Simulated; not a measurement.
# Structure of Ru₂P

Ru₂P, orthorhombic, space group Pnma (No. 62), with a = 5.832 Å, b = 3.839 Å and c = 6.924 Å. This is the relaxed structure, by PBEsol.

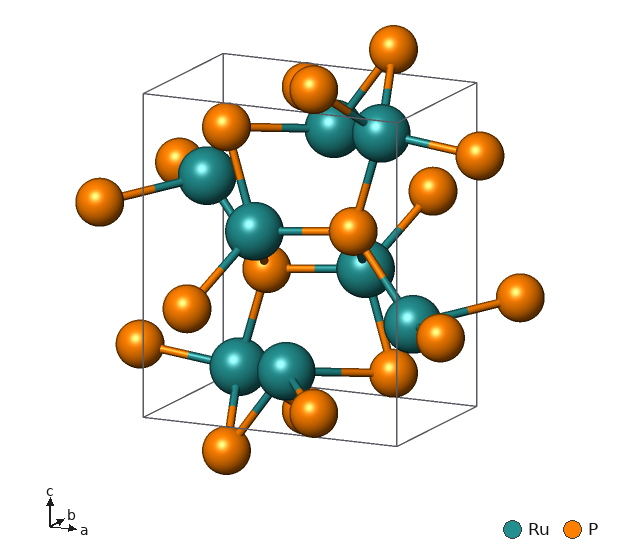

The frame is the conventional cell. Atoms beyond the cell are drawn where they complete the neighbours of those inside.

Of the 8 Ru atoms in the cell, 4 have three P neighbours, one at 2.30 Å and two at 2.49 Å. The other 4 have four P neighbours, two at 2.26–2.29 Å and two at 2.40 Å, at the corners of a distorted tetrahedron. Each P is bound to seven Ru. The bonds link all atoms into one three-dimensional net.

The conventional cell holds 4 formula units in 155.0 Å³, which makes a density of 9.99 g/cm³. Whether Ru₂P takes this structure at room conditions isn't tested here.

Measured cost: 8.8 min on 1 thread of Arm Neoverse V1, shared host (cell relaxation, PBEsol, PRu2, 12 atoms, k-mesh 7×10×6, cutoff 420 eV).
